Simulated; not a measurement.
# Formation energy of Be_C in Be₂C

Be on a C site (Be_C) in Be₂C (Fm3̄m), in a supercell of 81 atoms, by LDA, at geometries from PBE. Zero on the horizontal axis is the valence edge.

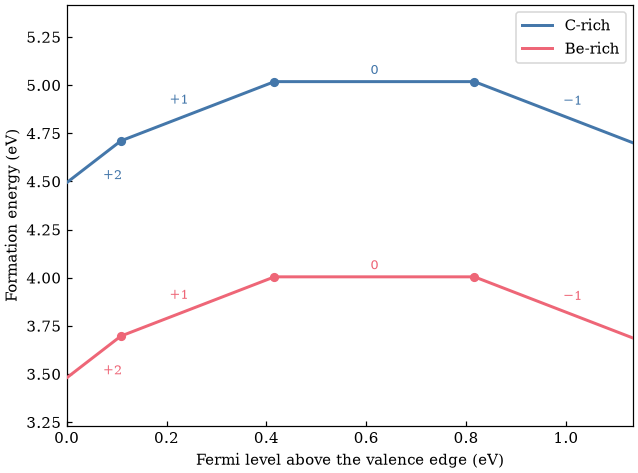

As the Fermi level rises through the gap, the lowest state goes +2 → +1 → 0 → −1. The transition levels are ε(+2/+1) = 0.11 eV, ε(+1/0) = 0.42 eV and ε(0/−1) = 0.82 eV above the valence edge. ε(+2/+1) lies so close to a band edge that a cell of 81 atoms can't tell it from a shallow level. ε(−1/−2) lies less than 0.2 eV outside the gap, too little to rule it out inside. Going from C-rich to Be-rich conditions lowers all formation energies by 1.01 eV and leaves the transition levels where they are. Each limit is set by that element alone; where another compound of these elements is stable, the true range is narrower. Charge states from +2 to −2 were run. Charged states carry corrections for the periodic images and the potential's zero, of up to 0.72 eV. LDA gives a gap of 1.14 eV, probably less than the measured one, and it can misplace deep levels by several tenths of an eV. The host's structure is taken as given; whether Be₂C has it at room conditions isn't tested.

Unless a measurement is named, the values are calculated.

Measured cost of this study's runs, whether or not they are used above (81 atoms), all on 2 threads of Arm Neoverse V2, shared host:

| run | level | formula | charge | k-mesh | cutoff | wall time |
| --- | --- | --- | --- | --- | --- | --- |
| SCF | LDA | Be55C26 | -2 | 1×1×1 | 420 eV | 18 s |
| SCF and fields at the nuclei | LDA, spin-polarised | Be55C26 | -1 | 1×1×1 | 420 eV | 48 s |
| SCF | LDA | Be55C26 | 0 | 1×1×1 | 420 eV | 17 s |
| SCF and fields at the nuclei | LDA, spin-polarised | Be55C26 | +1 | 1×1×1 | 420 eV | 49 s |
| SCF | LDA | Be55C26 | +2 | 1×1×1 | 420 eV | 16 s |
| SCF | LDA | Be2C | 0 | 1×1×1 | 420 eV | 15 s |
| place-levels (post-processing) | LDA | Be55C26 | 0 | – | – | 1.9 s |

Each time is that of one step. Some steps read the files of earlier runs, which need not all be listed here.
